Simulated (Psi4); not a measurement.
# CH2ClF (chlorofluoromethane): SVWN5/aug-cc-pVDZ

Aim: the vertical ionisation energy of CH2ClF (chlorofluoromethane) at SVWN5/aug-cc-pVDZ, from 2 runs. Input form: a Python script.

The calculation is run with Psi4 1.11.

1 further run of the same task is left out (set aside as unsound or not needed).

**Measured values to compare with.**

NIST CCCBDB quotes, for the gas: dipole moment 1.82 D.

The runs below are set against these values where they give the same quantity.

## (1) The system as given

CH2ClF: 5 atoms, total charge 0, spin state singlet. As SMILES, `FCCl`. The coordinates come from a PBE0-D4/def2-TZVP relaxation.

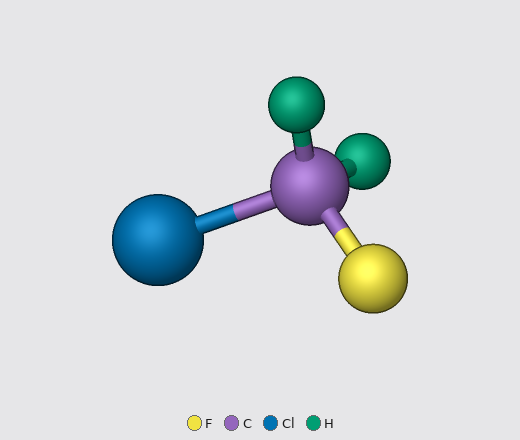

Viewed from a chosen angle; fluorine yellow, carbon purple, chlorine blue, hydrogen teal.

## (2) Energy and forces at SVWN5/aug-cc-pVDZ

Input file calc.py:

```python
import psi4

psi4.set_memory(2200000000)
psi4.set_num_threads(1)
psi4.core.set_output_file('output.dat', False)

m = psi4.geometry("""
0 1
F
C 1 1.354563
Cl 2 1.766415 1 110.48425
H 2 1.089325 1 109.25586 3 -118.39153
H 2 1.089323 4 112.30057 1 121.38929
units angstrom
symmetry c1
no_reorient
no_com
""")

options = {'basis': 'aug-cc-pVDZ', 'reference': 'rks', 'puream': True, 'e_convergence': 1e-09, 'd_convergence': 1e-08, 'scf_type': 'pk', 'dft_radial_points': 99, 'dft_spherical_points': 590}
psi4.set_options(options)

E, wfn = psi4.gradient("scf", dft_functional={"name": "SVWN5", "x_functionals": {"LDA_X": {}}, "c_functionals": {"LDA_C_VWN": {}}}, return_wfn=True)
psi4.oeprop(wfn, "WIBERG_LOWDIN_INDICES", "QUADRUPOLE", "MAYER_INDICES")
print('gradient / Eh bohr^-1')
print(E.np.round(6))
print(f'energy = {wfn.energy():.10f} Eh')
for k, v in sorted(psi4.core.scalar_variables().items()):
    print(f'{k:45s} {v:18.10f}')
```

On the command line:

```console
python calc.py
```

output.dat:

```text
[...]
  Running in c1 symmetry.
[...]
  Nuclear repulsion =  101.669878363896174
[...]
  Multiplicity = 1
[...]
  Nalpha       = 17
  Nbeta        = 17
[...]
    Number of basis functions: 91
[...]
   @RKS iter   1:  -596.71645202823322   -3.19847e-02   6.14980e-03 DIIS/ADIIS
[...]
   @RKS iter  11:  -596.87808357798770   -1.70530e-11   9.27544e-09 DIIS
[...]
    Orbital Energies [Eh]
    ---------------------
    Doubly Occupied:
       1A   -100.326330     2A    -24.135321     3A     -9.920671
       4A     -9.154063     5A     -7.014437     6A     -7.003305
       7A     -7.002382     8A     -1.139806     9A     -0.800756
      10A     -0.627516    11A     -0.493794    12A     -0.484674
      13A     -0.456345    14A     -0.344434    15A     -0.343911
      16A     -0.296148    17A     -0.276132
[...]
  @RKS Final Energy:  -596.87808357798770
   => Energetics <=
    Nuclear Repulsion Energy =            101.6698783638961743
    One-Electron Energy =               -1028.6931414095197397
    Two-Electron Energy =                 372.4626243282153837
    DFT Exchange-Correlation Energy =     -42.3174448605795135
    Empirical Dispersion Energy =           0.0000000000000000
    VV10 Nonlocal Energy =                  0.0000000000000000
    Total Energy =                       -596.8780835779876952
[...]
  -Total Gradient:
     Atom            X                  Y                   Z
    ------   -----------------  -----------------  -----------------
       1       -0.000000306304     0.000671687916     0.006256653525
       2        0.000001659533     0.006173224670     0.002385048011
       3       -0.000000116276     0.003436056977    -0.000816859049
       4        0.010721754801    -0.005135475097    -0.003908577404
       5       -0.010722991604    -0.005135998223    -0.003908759384
[...]
 Multipole Moments:
 ------------------------------------------------------------------------------------
     Multipole            Electronic (a.u.)      Nuclear  (a.u.)        Total (a.u.)
 ------------------------------------------------------------------------------------
 L = 1.  Multiply by 2.5417464519 to convert [e a0] to [Debye]
 Dipole X            :          0.0000049           -0.0000052           -0.0000003
 Dipole Y            :         -1.8625075            2.4451299            0.5826223
 Dipole Z            :         -1.0100129            1.3863250            0.3763120
 Magnitude           :                                                    0.6935846
 L = 2.  Multiply by 1.3450342976 to convert [e a0^2] to [Debye ang]
 Quadrupole XX       :        -23.4651929            5.8455137          -17.6196792
 Quadrupole XY       :          0.0000186           -0.0000163            0.0000023
[...]
```

On the terminal:

```text
gradient / Eh bohr^-1
[[-0.0000e+00  6.7200e-04  6.2570e-03]
 [ 2.0000e-06  6.1730e-03  2.3850e-03]
 [-0.0000e+00  3.4360e-03 -8.1700e-04]
 [ 1.0722e-02 -5.1350e-03 -3.9090e-03]
 [-1.0723e-02 -5.1360e-03 -3.9090e-03]]
energy = -596.8780835780 Eh
CURRENT ENERGY                                   -596.8780835780
CURRENT REFERENCE ENERGY                         -596.8780835780
DD SOLVATION ENERGY                                 0.0000000000
DFT FUNCTIONAL TOTAL ENERGY                      -596.8780835780
DFT TOTAL ENERGY                                 -596.8780835780
DFT VV10 ENERGY                                     0.0000000000
DFT XC ENERGY                                     -42.3174448606
GRID ELECTRONS ALPHA                               16.9999999626
GRID ELECTRONS BETA                                16.9999999626
GRID ELECTRONS TOTAL                               33.9999999252
NUCLEAR REPULSION ENERGY                          101.6698783639
ONE-ELECTRON ENERGY                             -1028.6931414095
PCM POLARIZATION ENERGY                             0.0000000000
PE ENERGY                                           0.0000000000
SCF ITERATION ENERGY                             -596.8780835780
SCF ITERATIONS                                     11.0000000000
SCF TOTAL ENERGY                                 -596.8780835780
TWO-ELECTRON ENERGY                               372.4626243282
XC GRID RADIAL POINTS                              99.0000000000
XC GRID SPHERICAL POINTS                          590.0000000000
XC GRID TOTAL POINTS                           282716.0000000000
```

It took 13 s on 1 thread of Intel Xeon 6975P-C (Granite Rapids), shared host; peak memory 0.63 GiB.

## (3) The doublet cation at the same level

Input file job.py:

```python
import psi4

psi4.set_memory(2200000000)
psi4.set_num_threads(1)
psi4.set_output_file('output.dat', False)

molecule = psi4.geometry("""
1 2
F     -1.83388472     1.05922929     1.44847507
C      0.15790551     0.16879034     0.10973640
Cl    -0.79929746    -2.32982444    -1.88606006
H      1.57249780    -0.57183113     1.40894200
H      0.90275996     1.67367374    -1.08107452
units bohr
symmetry c1
""")

psi4.set_options({
    'basis': 'aug-cc-pVDZ',
    'reference': 'uks',
    'puream': True,
    'e_convergence': 1e-09,
    'd_convergence': 1e-08,
    'scf_type': 'pk',
    'dft_radial_points': 99,
    'dft_spherical_points': 590,
    'maxiter': 100,
})

E, wfn = psi4.gradient("scf", dft_functional={"name": "SVWN5", "x_functionals": {"LDA_X": {}}, "c_functionals": {"LDA_C_VWN": {}}}, return_wfn=True)
print('gradient / Eh bohr^-1')
print(E.np.round(6))
print(f'energy = {wfn.energy():.10f} Eh')
```

On the command line:

```console
python job.py
```

output.dat:

```text
[...]
  Running in c1 symmetry.
[...]
  Nuclear repulsion =  101.669889247299878
[...]
  Multiplicity = 2
[...]
  Nalpha       = 17
  Nbeta        = 16
[...]
    Number of basis functions: 91
[...]
   @UKS iter   1:  -596.26043531764708    4.24033e-01   6.38901e-03 ADIIS/DIIS
[...]
   @UKS iter  13:  -596.45944678914157   -1.47793e-12   7.10874e-09 DIIS
[...]
   @S^2 Observed:                7.507827379E-01
[...]
    Orbital Energies [Eh]
    ---------------------
    Alpha Occupied:
       1A   -100.670554     2A    -24.420289     3A    -10.211351
       4A     -9.493818     5A     -7.353069     6A     -7.350933
       7A     -7.338628     8A     -1.415451     9A     -1.115458
      10A     -0.917141    11A     -0.771797    12A     -0.767074
      13A     -0.742927    14A     -0.638234    15A     -0.622842
      16A     -0.592214    17A     -0.589635
    Alpha Virtual:
      18A     -0.305389    19A     -0.235450    20A     -0.204199
      21A     -0.169437    22A     -0.138195    23A     -0.106784
      24A     -0.102338    25A     -0.096993    26A     -0.069376
[...]
  @UKS Final Energy:  -596.45944678914157
   => Energetics <=
    Nuclear Repulsion Energy =            101.6698892472998779
    One-Electron Energy =               -1018.4673489191990257
    Two-Electron Energy =                 362.2814864086291777
    DFT Exchange-Correlation Energy =     -41.9434735258717026
    Empirical Dispersion Energy =           0.0000000000000000
    VV10 Nonlocal Energy =                  0.0000000000000000
    Total Energy =                       -596.4594467891415661
[...]
 Multipole Moments:
 ------------------------------------------------------------------------------------
     Multipole            Electronic (a.u.)      Nuclear  (a.u.)        Total (a.u.)
 ------------------------------------------------------------------------------------
 L = 1.  Multiply by 2.5417464519 to convert [e a0] to [Debye]
 Dipole X            :         -1.5037117            2.5379658            1.0342541
 Dipole Y            :         -1.0443866            1.1537883            0.1094017
 Dipole Z            :         -0.5373769            0.3578521           -0.1795247
 Magnitude           :                                                    1.0554048
[...]
  -Total Gradient:
     Atom            X                  Y                   Z
    ------   -----------------  -----------------  -----------------
       1       -0.022755748826     0.005615992367     0.011185409184
       2        0.072277839166     0.014483778219    -0.006380484457
       3       -0.009011424279    -0.009648795196    -0.006277488443
       4       -0.024531931285     0.009135946979    -0.015186666387
       5       -0.015966720051    -0.019583257541     0.016659303251
[...]
```

On the terminal:

```text
gradient / Eh bohr^-1
[[-0.022756  0.005616  0.011185]
 [ 0.072278  0.014484 -0.00638 ]
 [-0.009011 -0.009649 -0.006277]
 [-0.024532  0.009136 -0.015187]
 [-0.015967 -0.019583  0.016659]]
energy = -596.4594467891 Eh
```

Run time: 19 s. Hardware: 1 thread of Intel Xeon 6975P-C (Granite Rapids), shared host; peak memory 0.62 GiB.

## (4) What came out

Level: SVWN5/aug-cc-pVDZ.

```
                                          quantity          value
                      singlet CH2ClF: total energy  -596.87808 Eh
                     singlet CH2ClF: dipole moment         1.76 D
                       singlet CH2ClF: HOMO energy       -7.51 eV
                       singlet CH2ClF: LUMO energy       -0.89 eV
                     singlet CH2ClF: HOMO–LUMO gap        6.63 eV
          singlet CH2ClF: largest force on an atom     0.644 eV/Å
                      doublet cation: total energy  -596.45945 Eh
doublet cation: HOMO energy (highest over α and β)      -15.82 eV
 doublet cation: LUMO energy (lowest over α and β)      -15.26 eV
                              doublet cation: ⟨S²⟩          0.751
          doublet cation: largest force on an atom     3.805 eV/Å
vertical ionisation energy (to the doublet cation)      11.392 eV
```

**Reading.** The vertical ionisation energy comes to 11.39 eV (1099 kJ/mol). The largest force (singlet CH2ClF) is 0.64 eV/Å: the shape isn't a stationary point for this species at this level. The negative HOMO energy of the first species, 7.51 eV, lies 3.88 eV below that difference. At SVWN5/aug-cc-pVDZ: The measured dipole moment is 1.82 D (NIST CCCBDB); the computed value is 0.06 D (3 %) too low.
